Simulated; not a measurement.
## PtSe2 (1T monolayer): band gap by G0W0 on PBE

Wanted: the fundamental gap of PtSe2 (1T monolayer) with a many-body correction, and what it costs.

Method: PBE, then G0W0 on it, plane waves, PAW.

**What was measured.**

- Gap 1.9 ± 0.05 eV: quasiparticle gap from STS, domains aligned with graphene; scanning tunneling spectroscopy; 8.5 K; monolayer (MBE-grown monolayer on epitaxial bilayer graphene, twist angle near 0 deg) on bilayer graphene on SiC(0001) (“Angular dependence of the interlayer coupling at the interface between two dimensional materials 1T-PtSe2 and graphene”, 2023, arxiv:2311.08165).

- Gap 2 ± 0.1 eV: quasiparticle gap of the first layer from STS; scanning tunnelling spectroscopy; 77 K; monolayer (MBE-grown first layer on HOPG) on HOPG (“Precise Layer-Dependent Electronic Structure of MBE-Grown PtSe2”, 2021, arxiv:2105.03334).

- Gap 1.95 ± 0.05 eV: quasiparticle gap of 1 ML from STS, average over islands; scanning tunnelling spectroscopy; monolayer (MBE-grown monolayer islands on bilayer graphene) on bilayer graphene on SiC(0001) (“Atomic-layer controlled THz Spintronic emission from Epitaxially grown Two dimensional PtSe2/ferromagnet heterostructures”, 2023, arxiv:2305.06895).

### 1. Starting point

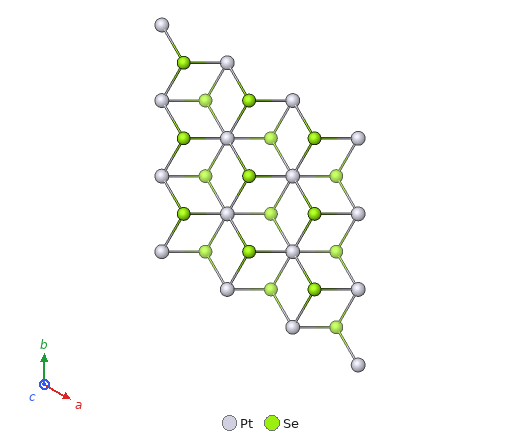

Start, viewed from above; platinum light grey, selenium green. 3×3×1 cells are drawn. Some periodic images of atoms are drawn too.

The cell holds 3 atoms: 1 Pt and 2 Se. Its edges and angles: a = 3.853 Å, b = 3.853 Å, c = 33.500 Å, α = 90.0°, β = 90.0°, γ = 120.0°. Vacuum lies along c.

The start is a generated structure, not a measured one. Spin-orbit coupling is left out unless a step names it. The default PAW set here is soft_2. Its files were made with PBE. The Coulomb interaction is cut off across the vacuum.

### 2. Relaxing the structure

Gaps follow bond lengths, so the structure is brought to rest first.

This step: DFT, PBE, plane waves, PAW.

Input file input.yaml:

```yaml
crystal:
  lattice:
    - [3.85274258, 0.0, 0.0]
    - [-1.92637129, 3.3365729485, 0.0]
    - [0.0, 0.0, 33.5]
  atoms:
    - { symbol: Pt, position: [0.0, 0.0, 0.5] }
    - { symbol: Se, position: [0.3333333333, 0.6666666667, 0.5467318156] }
    - { symbol: Se, position: [0.6666666667, 0.3333333333, 0.4532681844] }
  periodic: [true, true, false]
kpoints:
  mp_grid: { grid: [6, 6, 1] }
hamiltonian:
  xc: pbe
scf:
  occupations: { method: fermi_dirac, width: 0.02 }
relax:
  f_tol: 0.01
  max_steps: 100
  cell: {}
output:
  write_density: true
  write_potential: true
  elf: true
  volumetric_format: npy
```

Started as:

```
$ dft run input.yaml --threads 3 --pin off --max-ram 92160MiB --backend cuda --events-out ev --progress --plain --runs-dir out --devices 1 --max-vram 13GiB
```

Numbers of over 12 decimals in the logs are rounded to 6 here.

Log:

```text
GPUs: using 1 of 1 available (devices: 1).
Engine: dft, x86_64-unknown-linux-gnu
Pseudopotentials: kind: paw
Pseudopotential: Pt, paw, valence charge 18, recommended cutoff 420 eV (normal), Pt.paw
Pseudopotential: Se, paw, valence charge 16, recommended cutoff 420 eV (normal), Se.paw
Functional definition: PBE
  parameter kappa = 0.804
  parameter beta = 0.066725
  exchange = pbe_x(kappa = kappa, mu = beta*pi^2/3)
  correlation = pbe_c(beta = beta)
device memory: the entry about to start is reckoned to put 3.5 GiB on a device that reports 48.8 GiB free (of which the cap on the GPU budget leaves the run 13.0 GiB)
GPU FFT provider: cuFFT
GPU libraries: cuBLAS 13.8.2, cuFFT 12.4.0, cuSOLVER 12.3.4
Crystal: 3 atoms, lattice volume = 430.641 Å³
Basis set: ecut = 420 eV, 8415 PW (Γ), exchange–correlation on 54×54×450 points (8 copies of the dense FFT grid, shifted against one another)
Bands: 30, of which v1, the nominal top of the filled ones, is band 25 counted from 1 (24 counted from 0)
Symmetry: 12 space group operations
Space group: P-3m1 (ITA 164), of the structure as read, at distance tolerance 7.6e-5 Å
k-points: 7 of 36
Non-local potential: Pt, projectors of the file, l = 0: 3, l = 1: 2, l = 2: 2, l = 3: 1
Non-local potential: Se, projectors of the file, l = 0: 2, l = 1: 2, l = 2: 3, l = 3: 1
PAW form: soft (Blöchl's): semilocal exchange-correlation on the pseudo side does not see the compensation charge
PAW one-centre angular grid: Pt, 590 points (default); XC on 64 Gauss nodes
PAW one-centre angular grid: Se, 590 points (default); XC on 64 Gauss nodes
Initial density: superposition of atomic densities (neutral atoms: chi_scale 0, normalization atom), corrected by the library's trained network
Initial wavefunctions: pseudopotential atomic-orbital guess
GPU buffer pool allocated for 164025 grid points (all kernels)
GPU transforms: local potential and band sums: pruned to the plane-wave sphere, on 25×25×225
Functional: x = pbe(κ = 0.804, μ = 0.219515), c = pbe(β = 0.066725)
SCF iter   1: F=—  HF=-23461.449692 eV  |F-HF|=—  |Δ(HF+E_count)|=         —  Δρ=1.65e-3  dr2=2.14e-2  ethr=1.77e-3  ⟨swp⟩=11.9  Hψ=1188  notcnv=0
preconditioner: auto → Resta (q_TF=auto, 1.906 Å⁻¹)  ε∞=2.1  [insulator: Δε(μ)=1.014 eV  Ē_g=8.096 eV  σ=0.020 eV  W_gap=1.00  n_scr=38 (ndim 8)  ℏωp=8.4 eV  f_vac=0.798  D(μ)=0.00/eV (n_scr^D=0)  ε∞_Penn≈2.1  vacuum switching on, ρ_ref=4.8e-3 e/Å³]
SCF iter   2: F=—  HF=-23461.447285 eV  |F-HF|=—  |Δ(HF+E_count)|=   2.41e-3  Δρ=1.83e-3  dr2=3.29e-2  ethr=4.28e-5  ⟨swp⟩=4.3  Hψ=569  notcnv=0  defer=6
SCF iter   3: F=—  HF=-23461.442891 eV  |F-HF|=—  |Δ(HF+E_count)|=   4.39e-3  Δρ=3.67e-4  dr2=3.44e-4  ethr=4.28e-5  ⟨swp⟩=2.4  Hψ=287  notcnv=0  defer=6
SCF iter   4: F=—  HF=-23461.443211 eV  |F-HF|=—  |Δ(HF+E_count)|=   3.19e-4  Δρ=7.37e-5  dr2=1.88e-5  ethr=6.88e-7  ⟨swp⟩=3.6  Hψ=463  notcnv=0  defer=6
SCF iter   5: F=—  HF=-23461.443327 eV  |F-HF|=—  |Δ(HF+E_count)|=   1.16e-4  Δρ=2.44e-5  dr2=2.46e-6  ethr=3.75e-8  ⟨swp⟩=3.0  Hψ=352  notcnv=0  defer=6
SCF iter   6: F=—  HF=-23461.443329 eV  |F-HF|=—  |Δ(HF+E_count)|=   1.91e-6  Δρ=4.84e-6  dr2=1.12e-7  ethr=4.93e-9  ⟨swp⟩=3.4  Hψ=426  notcnv=0  defer=6
SCF iter   7: F=-23461.443329 eV  HF=-23461.443329 eV  |F-HF|=4.78e-8  |Δ(HF+E_count)|=   3.03e-7  Δρ=1.13e-6  dr2=6.24e-9  ethr=2.00e-10  ⟨swp⟩=12.6  Hψ=1685  notcnv=0
SCF 1 converged in 7 iterations: F = -23461.443329 eV  dr2 = 6.24e-9
  Residual-converged pass: ⟨swp⟩=1.0  Hψ=238  notcnv=0  max |occ|·‖R‖ = 7.0e-9 eV (tolerance 1.0e-8 eV)  dr2=6.24e-9  dr2_onsite=2.32e-9  max |Δocc| = 3.2e-22
  greatest PAW one-centre occupation: 1.000 electrons in one spin orbital (limit 2), on the Pt atom at site 0 (counted from 0), in its partial waves of l = 0
relax step   1: F+E_penalty+E_count = -23461.44332897 eV  Δ(F+E_penalty+E_count) = +0.000e0 eV  max|allowed force component| = 2.467e0 eV/Å  Δτ_max = 0.0000 Å  P = -7.478 N/m  Ω = 430.641 Å³  fix = [c, alpha, beta]  reactions: c -0.000 N/m  (7 SCF iters, dr2 threshold 1.00e-7 eV, accepted)
[...]
relax step   2: F+E_penalty+E_count = -23462.22802010 eV  Δ(F+E_penalty+E_count) = -7.847e-1 eV  max|allowed force component| = 1.001e0 eV/Å  Δτ_max = 0.1973 Å  P = -4.121 N/m  Ω = 424.106 Å³  energy of the carried Pulay correction = +1.564e-4 eV  fix = [c, alpha, beta]  reactions: c -0.000 N/m  (7 SCF iters, dr2 threshold 3.00e-7 eV, accepted)
[...]
relax step   3: F+E_penalty+E_count = -23462.32480237 eV  Δ(F+E_penalty+E_count) = -9.678e-2 eV  max|allowed force component| = 6.430e-1 eV/Å  Δτ_max = 0.1133 Å  P = +1.997 N/m  Ω = 406.545 Å³  energy of the carried Pulay correction = +5.890e-4 eV  fix = [c, alpha, beta]  reactions: c +0.000 N/m  (7 SCF iters, dr2 threshold 3.00e-7 eV, accepted)
[...]
relax step   4: F+E_penalty+E_count = -23462.35865602 eV  Δ(F+E_penalty+E_count) = -3.385e-2 eV  max|allowed force component| = 5.910e-2 eV/Å  Δτ_max = 0.0499 Å  P = -0.442 N/m  Ω = 410.572 Å³  energy of the carried Pulay correction = +4.882e-4 eV  fix = [c, alpha, beta]  reactions: c -0.000 N/m  (6 SCF iters, dr2 threshold 3.00e-7 eV, accepted)
[...]
relax step   5: F+E_penalty+E_count = -23462.35963451 eV  Δ(F+E_penalty+E_count) = -9.785e-4 eV  max|allowed force component| = 2.982e-4 eV/Å  Δτ_max = 0.0007 Å  P = -0.083 N/m  Ω = 408.759 Å³  energy of the carried Pulay correction = +5.334e-4 eV  fix = [c, alpha, beta]  reactions: c -0.000 N/m  (5 SCF iters, dr2 threshold 2.84e-7 eV, accepted)
[...]
relax step   6: F+E_penalty+E_count = -23462.35970716 eV  Δ(F+E_penalty+E_count) = -7.265e-5 eV  max|allowed force component| = 2.607e-3 eV/Å  Δτ_max = 0.0015 Å  P = -0.000 N/m  Ω = 408.086 Å³  energy of the carried Pulay correction = +5.503e-4 eV  fix = [c, alpha, beta]  reactions: c -0.000 N/m  (5 SCF iters, dr2 threshold 1.00e-8 eV, accepted)
[...]
relax step   7: F+E_penalty+E_count = -23462.35899590 eV  Δ(F+E_penalty+E_count) = +7.113e-4 eV  max|allowed force component| = 2.820e-3 eV/Å  Δτ_max = 0.0000 Å  P = +0.004 N/m  Ω = 408.086 Å³  fix = [c, alpha, beta]  reactions: c +0.000 N/m  stress off target by 4.15e-3 N/m on what of the cell is left free  SCF on the basis re-selected at this cell (its energy is not comparable with the rows above)  (7 SCF iters)
basis re-selected at this cell: Δ(F+E_penalty+E_count) = +7.113e-4 eV, ΔP = +0.004 N/m vs the last step (what re-selecting the basis moved, of the pressure what is left beyond the Pulay correction that the steps carried, after the strain that the cell walked since its last selection, with what the two solves' SCF thresholds leave and, on support functions, any second-order correction that the steps lacked; it is no m [...]
SCF converged after 7 iterations
Free energy (F): -23462.358996 eV
Harris-Foulkes:  -23462.358996 eV  (|F-HF|=4.37e-11)
Internal energy: -23462.358996 eV  (E = F + TS)
E sigma→0 (E₀):  -23462.358996 eV
Fermi energy:    -4.907918 eV
--- Per-component energies (eV) ---
  E_band       = -1846.980246
  E_kinetic    = 872.335531
  E_local      = -137745.160354  (includes V_loc(G=0)·N_el)
  E_nonlocal   = -990.879387
  E_hartree    = 68183.924193
  E_xc         = -469.374702
  E_vxc        = -498.066114  (∫ρ·V_xc dr)
  E_paw        = -13277.735327  (= ΣΔE_a)
  E_vpaw       = 146.943082  (= ΣTr[D̂ρ^β])
  E_aug_tail   = -0.001005  (compensation charges beyond the density's cutoff)
  E_ewald      = 59964.532053
  E_smearing   = -0.000000  (= −TS)
  E_closure    = -0.000000  (closes the sum)
  Σ components = -23462.358996   (vs F -23462.358996, Δ=0.00e0)
--- Forces (eV/Å), atoms counted from 1 ---
  atom   1  Pt     0.00000000     0.00000000     0.00000000
  atom   2  Se     0.00000000    -0.00000000     0.00282049
  atom   3  Se     0.00000000     0.00000000    -0.00282049
  max |Σ_I F_I| component: 4.05e-18 eV/Å
--- 2D stress c σ (N/m, compression-positive) ---
        0.004146       0.000000       0.000000
        0.000000       0.004146       0.000000
        0.000000       0.000000       0.000000
  P = ½ c Tr σ = 0.0041 N/m
--- Band table (eV; the first three rows and the last of 7) ---
  k-point 0: bands = [... 21 lower, -6.9171, -6.2779, -5.7466, -5.7466, -2.7844, -2.7844, -1.2116 (-1.2116°), -0.4641, ... 1 higher]
  k-point 1: bands = [... 21 lower, -7.6327, -5.9263, -5.8684, -5.8191, -4.0743, -3.0912, -0.3868 (-0.3869°), -0.0555, ... 1 higher]
  k-point 2: bands = [... 21 lower, -7.9547, -7.0553, -6.5793, -6.2521, -3.9458, -3.1328, -0.7343, 0.7730, ... 1 higher]
  k-point 6: bands = [... 21 lower, -8.1951, -7.8905, -6.6770, -6.6770, -3.9179, -3.9179, 0.3763, 2.4463, ... 1 higher]
  ° read free of the cell's end (the report's vacuum.weakly_bound_levels)
--- Relaxed structure (6 steps of the walk, 6 accepted, 1 SCFs on fresh bases) ---
  F+E_penalty+E_count = -23462.35899590 eV   max|allowed force component| = 2.820e-3 eV/Å   (the final SCF, on the basis selected at the relaxed cell)
  cell:  # Å, volume = 408.0860 Å³
    - [3.750491, 0, 0]
    - [-1.875245, 3.248020, 0]
    - [0, 0, 33.5]
  atoms:
    - { symbol: Pt, position: [0, 0, 0.5] }
    - { symbol: Se, position: [0.333333, 0.666667, 0.538968] }
    - { symbol: Se, position: [0.666667, 0.333333, 0.461032] }
```

The job ended after 13 s (1 × NVIDIA H100 80GB HBM3 (shared by 6 runs) with 3 threads of AMD EPYC 7R13 (Zen 3), shared host; peak memory 1.1 GiB).

The steps of the relaxation:

| step | energy less that of the first step (eV) | largest force component (eV/Å) | volume (Å³) |
| --- | --- | --- | --- |
| 1 | 0.0000 | 2.4673 | 430.64 |
| 2 | -0.7847 | 1.0013 | 424.11 |
| 3 | -0.8815 | 0.6430 | 406.55 |
| 4 | -0.9153 | 0.0591 | 410.57 |
| 5 | -0.9163 | 0.0003 | 408.76 |
| 6 | -0.9164 | 0.0026 | 408.09 |
| 7* | -0.9157 | 0.0028 | 408.09 |

Relaxation steps marked * repeat the geometry before them on a plane-wave basis chosen anew for their cell, so energy and pressure can jump there.

Forces are held to the 12 operations that the run works with; a distortion that breaks them can't arise in this run.

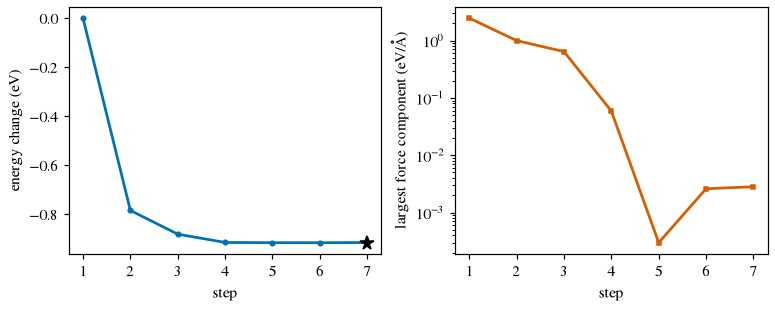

Energy and largest force along the relaxation. Stars mark steps on a basis chosen anew.

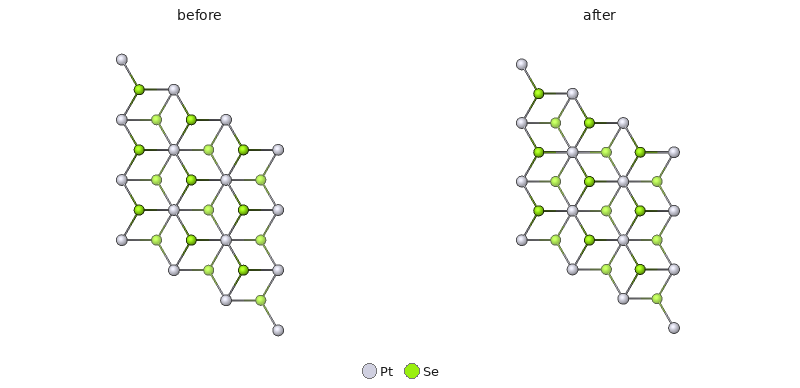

Before and after, at one scale.

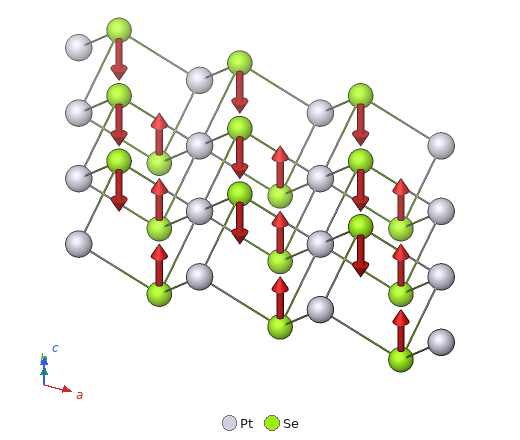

Displacements in the relaxation, exaggerated, measured against the changing cell; the longest in the cell stands for 0.26 Å. 3×3×1 cells are drawn. Some periodic images of atoms are drawn too.

| cell as run | before | after | change |
| --- | --- | --- | --- |
| a (Å) | 3.853 | 3.750 | -2.7 % |
| b (Å) | 3.853 | 3.750 | -2.7 % |

The atoms that moved most (Å, along periodic axes as changes of fractional coordinates times the final cell, across vacuum about the mean position):

| atom | dx | dy | dz | length |
| --- | --- | --- | --- | --- |
| Se3 | 0.000 | 0.000 | 0.260 | 0.260 |
| Se2 | 0.000 | 0.000 | -0.260 | 0.260 |

Final coordinates:

```
Pt Se
1.0
     3.75049    0.00000    0.00000
    -1.87525    3.24802    0.00000
     0.00000    0.00000   33.50000
Pt Se
1 2
Direct
  0.00000 0.00000 0.50000
  0.33333 0.66667 0.53897
  0.66667 0.33333 0.46103
```

### 3. The PBE band structure

The cheap functional maps the bands first; the places of the edges decide which points the dearer methods must see.

The cell differs from the one that the last finished run ended in (c 33.500 → 28.400 Å).

Input file input.yaml:

```yaml
crystal:
  lattice:
    - [3.7504907858, 0.0, 0.0]
    - [-1.8752453929, 3.2480202972, 0.0]
    - [0.0, 0.0, 28.4]
  atoms:
    - { symbol: Pt, position: [0.0, 0.0, 0.5] }
    - { symbol: Se, position: [0.3333333333, 0.6666666667, 0.5459659458] }
    - { symbol: Se, position: [0.6666666667, 0.3333333333, 0.4540340542] }
  periodic: [true, true, false]
kpoints:
  mp_grid: { grid: [6, 6, 1] }
  band_path:
    path:
      - [0, 0, 0]
      - [0.5, 0, 0]
      - [0.3333333333333, 0.3333333333333, 0]
      - [0, 0, 0]
    npoints: 10
hamiltonian:
  xc: pbe
scf:
  occupations: { method: fermi_dirac, width: 0.02 }
  n_extra_bands: 5
output:
  eigenvalues: true
  forces: true
  stress: true
  write_density: true
  write_potential: true
  elf: true
  volumetric_format: npy
```

Log:

```text
[...]
GPUs: using 1 of 1 available (devices: 1).
[...]
GPU FFT provider: cuFFT
GPU libraries: cuBLAS 13.8.2, cuFFT 12.4.0, cuSOLVER 12.3.4
Crystal: 3 atoms, lattice volume = 345.959 Å³
Basis set: ecut = 420 eV, 6803 PW (Γ), exchange–correlation on 54×54×384 points (8 copies of the dense FFT grid, shifted against one another)
Bands: 30, of which v1, the nominal top of the filled ones, is band 25 counted from 1 (24 counted from 0)
Symmetry: 12 space group operations
[...]
k-points: 7 of 36
[...]
GPU buffer pool allocated for 139968 grid points (all kernels)
[...]
SCF iter   1: F=—  HF=-23462.365092 eV  |F-HF|=—  |Δ(HF+E_count)|=         —  Δρ=1.43e-3  dr2=8.27e-3  ethr=1.77e-3  ⟨swp⟩=12.7  Hψ=1276  notcnv=0
[...]
SCF iter   7: F=-23462.359006 eV  HF=-23462.359006 eV  |F-HF|=2.88e-8  |Δ(HF+E_count)|=   9.12e-9  Δρ=1.29e-6  dr2=8.35e-9  ethr=2.00e-10  ⟨swp⟩=24.6  Hψ=2084  notcnv=0
SCF 1 converged in 7 iterations: F = -23462.359006 eV  dr2 = 8.35e-9
[...]
NSCF: frozen V_eff on 31 k-points
WARN: The input density's exchange-correlation potential varies sharply where the density is thin. Do not read a vacuum level from v_tot or v_xc, or from such a field of the output density. On a cell that repeats whose density bears no net charge and no dipole along the vacuum's axis use v_es (v_loc + v_h of the components); under efield.dipole_correction with no amplitude use v_es + v_field, which holds any external [...]
SCF converged after 7 iterations
Free energy (F): -23462.359006 eV
[...]
Internal energy: -23462.359006 eV  (E = F + TS)
E sigma→0 (E₀):  -23462.359006 eV
Fermi energy:    -4.907852 eV
[...]
--- Forces (eV/Å), atoms counted from 1 ---
  atom   1  Pt     0.00000000     0.00000000     0.00000000
  atom   2  Se    -0.00000000    -0.00000000     0.00282783
  atom   3  Se    -0.00000000     0.00000000    -0.00282783
  max |Σ_I F_I| component: 1.73e-18 eV/Å
--- 2D stress c σ (N/m, compression-positive) ---
        0.004067      -0.000000       0.000000
       -0.000000       0.004067       0.000000
        0.000000       0.000000       0.000000
  P = ½ c Tr σ = 0.0041 N/m
--- Band table (eV; the first three rows and the last of 7) ---
  k-point 0: bands = [... 21 lower, -6.9170, -6.2778, -5.7465, -5.7465, -2.7844, -2.7844, -1.2113 (-1.2115°), -0.4605, ... 1 higher]
  k-point 1: bands = [... 21 lower, -7.6326, -5.9263, -5.8683, -5.8191, -4.0742, -3.0911, -0.3858 (-0.3867°), -0.0507, ... 1 higher]
  k-point 2: bands = [... 21 lower, -7.9546, -7.0552, -6.5792, -6.2520, -3.9458, -3.1327, -0.7342, 0.7737, ... 1 higher]
  k-point 6: bands = [... 21 lower, -8.1950, -7.8904, -6.6770, -6.6770, -3.9178, -3.9178, 0.3763, 2.4464, ... 1 higher]
  ° read free of the cell's end (the report's vacuum.weakly_bound_levels)
```

Run time: 9.6 s. Hardware: 1 × NVIDIA H100 80GB HBM3 (shared by 6 runs) with 3 threads; peak memory 1 GiB; 9.1 s of CPU time.

Reading the cycles: dr2 is the Hartree energy of the density residual (eV), the measure of convergence; HF is the Harris–Foulkes estimate of the energy, which meets the free energy F at convergence.

Numbers from this step:

```yaml
filled_bands: 25
gap: 1.409 eV
valence_top_at: k = (0.133, 0.133, 0.000)
conduction_bottom_at: k = (0.250, 0.000, 0.000)
least_direct_gap: 1.550 eV
cell_height: 28.40 Å
thickness_between_outer_atoms: 2.611 Å
ionisation_potential_top_face: 5.743 eV
electron_affinity_top_face: 4.333 eV
```

The gap is indirect, with the least direct gap 0.14 eV higher.

Electronic bands along the path, in eV, zero at the top of the highest nominally filled band:

| point | band 22 | band 23 | band 24 | band 25 | band 26 | band 27 | band 28 | band 29 |
| --- | --- | --- | --- | --- | --- | --- | --- | --- |
| Γ | -1.17 | -0.54 | 0.00 | 0.00 | 2.96 | 2.96 | 4.53 | 5.28 |
| M | -2.23 | -1.90 | -1.80 | -1.33 | 2.39 | 2.72 | 4.73 | 6.23 |
| K | -2.45 | -2.15 | -0.93 | -0.93 | 1.82 | 1.82 | 6.12 | 8.19 |
| Γ | -1.17 | -0.54 | 0.00 | 0.00 | 2.96 | 2.96 | 4.53 | 5.28 |

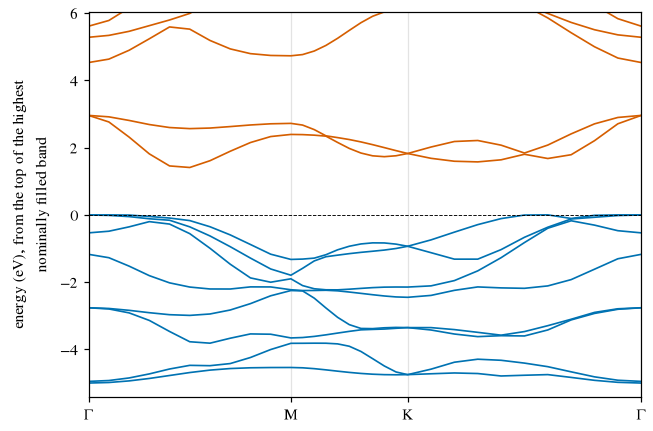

Electronic bands along the path; lines of filled and empty bands in two colours.

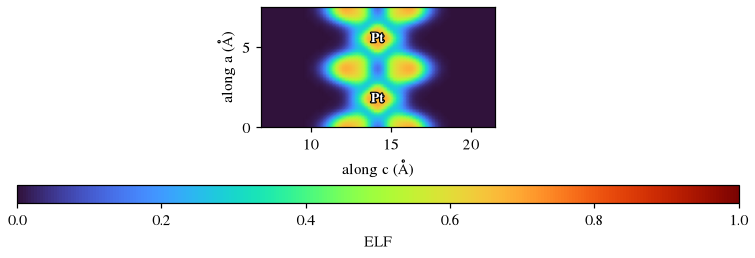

ELF in the ca plane at fractional y = 0.000, with atoms of Pt within 0.2 Å of it. It is the smooth field of the valence electrons, not physical close to the nuclei. The map starts off the cell's origin, so that atoms lie inside it. The far vacuum is left out of the map.

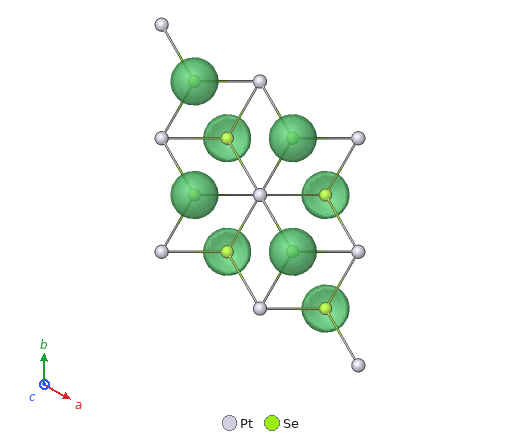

Surface of ELF = 0.81. 2×2×1 cells are drawn.

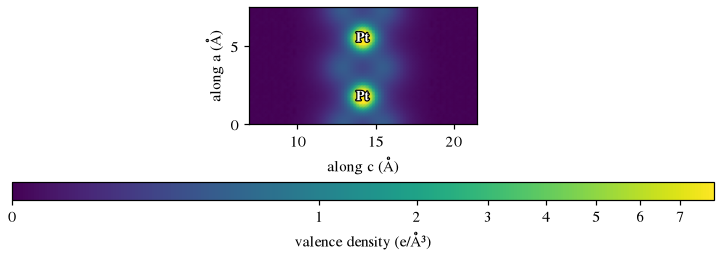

Valence density in the ca plane at fractional y = 0.000, with atoms of Pt within 0.2 Å of it. It is the smooth field of the valence electrons, not physical close to the nuclei. The map starts off the cell's origin, so that atoms lie inside it. The colour scale is stretched toward low values. The far vacuum is left out of the map.

(Continued in part 2 of 2.)

[Paths, hosts, dates, memory and timing lines, banners, echoed tables and standing remarks are left out of the program output.]

[Logs are printed without paths, hosts, clocks, repeated set-up lines and the standing remarks that a program may print on its own settings, such as how far it seeks lower states.]

[Runs of the session that timed out or met a known fault of the program may be left out.]

[Cells called generated may have been cut or substituted from an entry of the Crystallography Open Database or the Materials Project.]

[Hosts, paths, dates, database ids (printed as entryN), source tags and the programs' standing remarks are cut or masked in the printed files.]
